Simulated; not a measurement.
# BaIrO3 (Pm-3m): Grüneisen parameters, part 2 of 2

Wanted: mode Grüneisen parameters of BaIrO3 (Pm-3m).

DFT PBEsol, scalar-relativistic, plane waves, PAW; PAW set soft_1.

So far, highest frequency on the path or at a solved wavevector (cm⁻¹): step 2 (response at finite wavevector) 719.

### Step 4. Phonons at the other volume, volume ratio 0.97

The phonons are repeated at this volume on the same k and q meshes.

Input file input.yaml:

```yaml
crystal:
  lattice:
    - [3.9606123707, 0.0, 0.0]
    - [0.0, 3.9606123707, 0.0]
    - [0.0, 0.0, 3.9606123707]
  atoms:
    - { symbol: Ba, position: [0.5, 0.5, 0.5] }
    - { symbol: Ir, position: [0.0, 0.0, 0.0] }
    - { symbol: O, position: [0.5, 0.0, 0.0] }
    - { symbol: O, position: [0.0, 0.5, 0.0] }
    - { symbol: O, position: [0.0, 0.0, 0.5] }
kpoints:
  mp_grid: { grid: [12, 12, 12] }
hamiltonian:
  xc: pbesol
  pseudopotentials: { kind: paw, paw: { folder: soft_1 }, xc_functional: pbe }
scf:
  occupations: { method: methfessel_paxton, width: 0.2 }
output:
  eigenvalues: true
phonons:
  method: dfpt
  qmesh: [4, 4, 4]
  temperatures: { t_max: 1000, t_step: 50 }
  qpath:
    path:
      - [[0.0, 0.0, 0.0], [0.0, 0.5, 0.0], [0.5, 0.5, 0.0], [0.0, 0.0, 0.0], [0.5, 0.5, 0.5], [0.0, 0.5, 0.0]]
      - [[0.5, 0.5, 0.5], [0.5, 0.5, 0.0]]
    npoints: 10
```

The run is started by

```
$ dft run input.yaml --threads 4 --pin off --max-ram 10240MiB --backend cpu --events-out ev --progress --plain --runs-dir out
```

Numbers of over 12 decimals in the logs are rounded to 6 here.

Log:

```text
[...]
Crystal: 5 atoms, lattice volume = 62.128 Å³
Basis set: ecut = 420 eV, 1213 PW (Γ), exchange–correlation on 54×54×54 points (8 copies of the dense FFT grid, shifted against one another)
Bands: 28, of which v1, the nominal top of the filled ones, is band 23 counted from 1 (22 counted from 0)
Symmetry: 48 space group operations
k-points: 84 of 1728
[...]
SCF iter   1: F=—  HF=-19347.619384 eV  |F-HF|=—  |Δ(HF+E_count)|=         —  Δρ=8.84e-2  dr2=5.29e0  ethr=3.10e-3  ⟨swp⟩=8.2  Hψ=11875  notcnv=0
[...]
SCF iter  11: F=-19345.979498 eV  HF=-19345.979498 eV  |F-HF|=7.28e-12  |Δ(HF+E_count)|=  4.37e-11  S|Δr|=    0.00e0  Δρ=5.38e-8  dr2=1.31e-12  ethr=1.00e-12  ⟨swp⟩=10.8  Hψ=12798  notcnv=0
SCF 1 converged in 11 iterations: F = -19345.979498 eV  dr2 = 1.31e-12
[...]
NSCF: frozen V_eff on 84 k-points
[...]
SCF converged after 11 iterations
[...]
Free energy (F): -19345.979498 eV
[...]
Internal energy: -19345.980692 eV  (E = F + TS)
E sigma→0 (E₀):  -19345.979796 eV
Entropy (-TS):   0.001195 eV (0.239 meV/atom)
Fermi energy:    14.579151 eV
[...]
--- Band table (eV; the first three rows and the last of 84) ---
  k-point 0: bands = [... 19 lower, 11.1712, 12.0379, 12.0379, 12.0379, 14.2409, 14.2409, 17.7516, 17.7516, ... 1 higher]
  k-point 1: bands = [... 19 lower, 11.5738, 11.7735, 12.1860, 12.1860, 14.2416, 14.6880, 17.8838, 17.8905, ... 1 higher]
  k-point 2: bands = [... 19 lower, 11.6110, 11.6110, 12.7201, 12.7201, 14.2437, 15.5049, 18.2462, 18.2834, ... 1 higher]
  k-point 83: bands = [... 19 lower, 12.3815, 15.3687, 15.3687, 15.3687, 19.3110, 19.3110, 19.3110, 20.5994, ... 1 higher]
[...]
ASR residual: 2.989e-5 → 0.000e0 eV/Å²; symmetrization residual: 6.386e-6 eV/Å²
  ASR residual per site (eV/Å²): 1.17e-5 2.99e-5 2.64e-5 2.64e-5 2.64e-5
[...]
--- Phonons (arbitrary-q DFPT): 10 irreducible q on the 4×4×4 mesh ---
[...]
interpolated dispersion: 62 rows × 15 modes
[...]
```

Run time: 19 min. Hardware: 4 threads of Intel Xeon Platinum 8559C (Emerald Rapids), shared host; peak memory 6.1 GiB.

Numbers from this step:

| Quantity | Value |
| --- | --- |
| sum-rule residual before enforcement | 2.99e-5 eV/Å² |
| lowest frequency on the path | -190.9 cm⁻¹ |
| highest frequency on the path or at a solved wavevector | 775.6 cm⁻¹ |
| highest optical mode at the zone centre (no LO-TO term) | 609.5 cm⁻¹ |
| lowest optical zone-centre mode | 63.01 cm⁻¹ |
| lowest mode on the q mesh (acoustic modes at Γ apart) | -188.9 cm⁻¹ |

Frequencies (cm⁻¹) solved at each irreducible wavevector; negative means imaginary. Frequencies by wavevector, by row:

```csv
q in reciprocal lattice units,star,mode 1,mode 2,mode 3,mode 4,mode 13,mode 14,mode 15
0 0 0,1,0,0,0,63,609.5,609.5,609.5
0 0 0.25,6,-69,-69,68.2,68.2,609.3,609.3,697.8
0 0 -0.5,3,-154.8,-154.8,93.1,106.9,609.8,609.8,761.7
0 0.25 0.25,12,-111.3,13.7,18.5,81.8,608.7,693.3,705.9
0 0.25 -0.5,12,-182.2,-138.2,75.4,80.8,609,693.2,761.8
0 -0.5 -0.5,3,-174.9,-111.4,-111.4,-50,609.3,759,773.1
0.25 0.25 0.25,8,-130.5,-84.8,-84.8,99,687.5,703.5,703.5
0.25 0.25 -0.5,12,-188.3,-171.2,-91.2,102.1,687.6,697.8,759.5
0.25 -0.5 -0.5,6,-188.2,-173.6,-173.6,107.5,689.4,759.2,769.1
-0.5 -0.5 -0.5,1,-188.9,-188.9,-188.9,125.1,746,775.6,775.6
```

The highest optical mode at the zone centre (no LO-TO term) is 609.5 cm⁻¹, +50.2 cm⁻¹ against the base run.

### Step 5. Relaxing at another volume, volume ratio 1.03

The volume is scaled by 1.03 and held; symmetry leaves nothing to relax, so this is a single point. The modes can then be followed against volume.

input.yaml, the sections that differ from step 4:

```yaml
crystal:
  lattice:
    - [4.0406463048, 0.0, 0.0]
    - [0.0, 4.0406463048, 0.0]
    - [0.0, 0.0, 4.0406463048]
  atoms:
    - { symbol: Ba, position: [0.5, 0.5, 0.5] }
    - { symbol: Ir, position: [0.0, 0.0, 0.0] }
    - { symbol: O, position: [0.5, 0.0, 0.0] }
    - { symbol: O, position: [0.0, 0.5, 0.0] }
    - { symbol: O, position: [0.0, 0.0, 0.5] }
output:
  forces: true
  stress: true
  eigenvalues: true
# kpoints, hamiltonian, scf: as in step 4
# phonons: removed
```

Log:

```text
[...]
Crystal: 5 atoms, lattice volume = 65.971 Å³
Basis set: ecut = 420 eV, 1309 PW (Γ), exchange–correlation on 60×60×60 points (8 copies of the dense FFT grid, shifted against one another)
Bands: 28, of which v1, the nominal top of the filled ones, is band 23 counted from 1 (22 counted from 0)
Symmetry: 48 space group operations
[...]
k-points: 84 of 1728
[...]
k-point 0: bands = [... 19 lower, 10.3037, 11.0229, 11.0229, 11.0229, 12.8858, 12.8858, 16.6909, 16.6909, ... 1 higher]
  k-point 1: bands = [... 19 lower, 10.6307, 10.7601, 11.1733, 11.1733, 12.8862, 13.3169, 16.8124, 16.8195, ... 1 higher]
  k-point 2: bands = [... 19 lower, 10.6559, 10.6559, 11.6798, 11.6798, 12.8874, 14.0776, 17.1459, 17.1803, ... 1 higher]
  k-point 83: bands = [... 19 lower, 11.4072, 14.0552, 14.0552, 14.0552, 18.0660, 18.0660, 18.0660, 18.8776, ... 1 higher]
[key lines of the parts left out:]
SCF converged after 8 iterations
Free energy (F): -19345.983042 eV
Fermi energy:    13.345212 eV
P = ⅓ Tr σ = -5.1144 GPa (-51.144 kbar)
```

Run time: 1.5 s. Hardware: 4 threads; peak memory 0.53 GiB.

This step gave:

```yaml
pressure: -5.114 GPa
volume_per_atom: 13.19 Å³
```

The run ends at a pressure of -5.11 GPa.

### Step 6. Phonons at the other volume, volume ratio 1.03

The phonons are repeated at this volume on the same k and q meshes.

input.yaml, as its differences from that of step 5:

```diff
@@ -19,4 +19,11 @@
 output:
-  forces: true
-  stress: true
   eigenvalues: true
+phonons:
+  method: dfpt
+  qmesh: [4, 4, 4]
+  temperatures: { t_max: 1000, t_step: 50 }
+  qpath:
+    path:
+      - [[0.0, 0.0, 0.0], [0.0, 0.5, 0.0], [0.5, 0.5, 0.0], [0.0, 0.0, 0.0], [0.5, 0.5, 0.5], [0.0, 0.5, 0.0]]
+      - [[0.5, 0.5, 0.5], [0.5, 0.5, 0.0]]
+    npoints: 10
```

Log:

```text
[...]
Crystal: 5 atoms, lattice volume = 65.971 Å³
Basis set: ecut = 420 eV, 1309 PW (Γ), exchange–correlation on 60×60×60 points (8 copies of the dense FFT grid, shifted against one another)
Bands: 28, of which v1, the nominal top of the filled ones, is band 23 counted from 1 (22 counted from 0)
Symmetry: 48 space group operations
k-points: 84 of 1728
[...]
k-point 83: bands = [... 19 lower, 11.4072, 14.0551, 14.0551, 14.0551, 18.0660, 18.0660, 18.0660, 18.8775, ... 1 higher]
[...]
ASR residual: 2.545e-5 → 0.000e0 eV/Å²; symmetrization residual: 5.471e-6 eV/Å²
  ASR residual per site (eV/Å²): 7.18e-6 2.55e-5 1.48e-5 1.48e-5 1.48e-5
[...]
--- Phonons (arbitrary-q DFPT): 10 irreducible q on the 4×4×4 mesh ---
[...]
interpolated dispersion: 62 rows × 15 modes
[...]
[key lines of the parts left out:]
SCF converged after 11 iterations
Free energy (F): -19345.983042 eV
Fermi energy:    13.345075 eV
```

Wall time 20 min (4 threads); peak memory 6.2 GiB.

This step gave:

```yaml
sum_rule_residual_before_enforcement: 2.55e-5 eV/Å²
lowest_frequency_on_the_path: -195.1 cm⁻¹
highest_frequency_on_the_path_or_at_a_solved_wavevector: 668.4 cm⁻¹
highest_optical_mode_at_the_zone_centre_no_lo_to_term: 509.5 cm⁻¹
lowest_optical_zone_centre_mode: -17.11 cm⁻¹
lowest_mode_on_the_q_mesh_acoustic_modes_at_gamma_apart: -195.2 cm⁻¹
```

Frequencies (cm⁻¹) solved at each irreducible wavevector; negative means imaginary. Frequencies by wavevector, by row:

| q in reciprocal lattice units | star | mode 1 | mode 2 | mode 3 | mode 4 | mode 13 | mode 14 | mode 15 |
| --- | --- | --- | --- | --- | --- | --- | --- | --- |
| 0 0 0 | 1 | -17.1 | -17.1 | -17.1 | 0 | 509.5 | 509.5 | 509.5 |
| 0 0 0.25 | 6 | -80.7 | -80.7 | 58.4 | 58.4 | 508.1 | 508.1 | 588.5 |
| 0 0 -0.5 | 3 | -136.8 | -136.8 | 54.3 | 88.4 | 506.5 | 506.5 | 659.2 |
| 0 0.25 0.25 | 12 | -118.2 | -60 | -49 | 46 | 506.4 | 586.1 | 594 |
| 0 0.25 -0.5 | 12 | -178 | -127.5 | 12.1 | 35.1 | 504.7 | 584 | 657.6 |
| 0 -0.5 -0.5 | 3 | -178.3 | -111.2 | -111.2 | -75 | 503.3 | 651.5 | 668.4 |
| 0.25 0.25 0.25 | 8 | -137.3 | -98.4 | -98.4 | 77.9 | 582.8 | 591.9 | 591.9 |
| 0.25 0.25 -0.5 | 12 | -183.1 | -169.7 | -109.8 | 77 | 581.9 | 584.3 | 654.2 |
| 0.25 -0.5 -0.5 | 6 | -190.9 | -170.8 | -170.8 | 63.1 | 580.1 | 650.5 | 661.9 |
| -0.5 -0.5 -0.5 | 1 | -195.2 | -195.2 | -195.2 | 101.5 | 638.4 | 665.6 | 665.6 |

The highest optical mode at the zone centre (no LO-TO term) is 509.5 cm⁻¹, -49.8 cm⁻¹ against the base run.

### Step 7. Grüneisen parameters

The Grüneisen parameter of a mode is minus the logarithmic change of its frequency with volume, −d ln ω / d ln V; weighted by heat capacity it gives the expansion.

This step gave:

| Item | Value |
| --- | --- |
| bulk modulus | 185.6 GPa |

Phonon branches along the path, in cm⁻¹:

```csv
point,branch 1,branch 2,branch 3,branch 4,branch 12,branch 13,branch 14,branch 15
Γ,0,0,0,48,126,559,559,559
X,-143,-143,79,97,226,558,558,709
M,-175,-108,-108,-59,248,556,703,719
Γ,0,0,0,48,126,559,559,559
R,-191,-191,-191,116,229,690,719,719
X,-143,-143,79,97,226,558,558,709
jump to R,-191,-191,-191,116,229,690,719,719
M,-175,-108,-108,-59,248,556,703,719
```

The same for volume x 0.97:

```
point  branch 1  branch 2  branch 3  branch 4  branch 12  branch 13  branch 14  branch 15
    Γ         0         0         0        63        142        610        610        610
    X      -155      -155        93       107        233        610        610        762
    M      -175      -111      -111       -50        254        609        759        773
    Γ         0         0         0        63        142        610        610        610
    R      -189      -189      -189       125        242        746        776        776
    X      -155      -155        93       107        233        610        610        762
    R      -189      -189      -189       125        242        746        776        776
    M      -175      -111      -111       -50        254        609        759        773
```

The same for volume x 1.03:

```
point  branch 1  branch 2  branch 3  branch 4  branch 12  branch 13  branch 14  branch 15
    Γ       -17       -17       -17         0        112        510        510        510
    X      -137      -137        54        88        217        506        506        659
    M      -178      -111      -111       -75        237        503        652        668
    Γ       -17       -17       -17         0        112        510        510        510
    R      -195      -195      -195       102        216        638        666        666
    X      -137      -137        54        88        217        506        506        659
    R      -195      -195      -195       102        216        638        666        666
    M      -178      -111      -111       -75        237        503        652        668
```

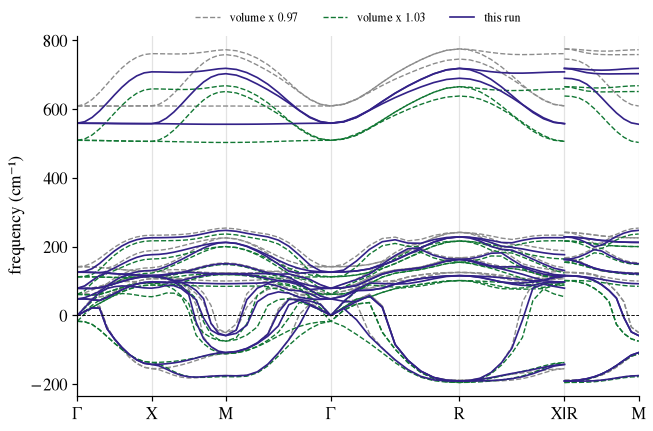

Phonon branches along the path; dashed: volume x 0.97 and volume x 1.03.

### Step 8. Summary of results

| Property | Result |
| --- | --- |
| bulk modulus | 186 GPa |

What this shows: No expansion is given, because modes are imaginary at one volume or more. The highest optical mode at Γ goes from 609 to 510 cm⁻¹ as the cell grows, a Grüneisen parameter of 2.98. Branches are matched by rank, so values near crossings are rough. With no gap, or one that is small against the smearing, the frequencies hang on the k mesh and the smearing, most of all near Kohn anomalies. The phonon runs are without spin polarisation, although the cell has an odd electron count. Spin-orbit coupling is left out, which can matter for the heavy elements here. The PAW files were made for PBE and serve the other functionals too. A phonon run warned that its eigensolver left some bands unconverged in a pass.

[Logs are printed without paths, hosts, clocks, repeated set-up lines and the standing remarks that a program may print on its own settings, such as how far it seeks lower states.]

[Hosts, paths, dates, database ids (printed as entryN), source tags and the programs' standing remarks are cut or masked in the printed files.]
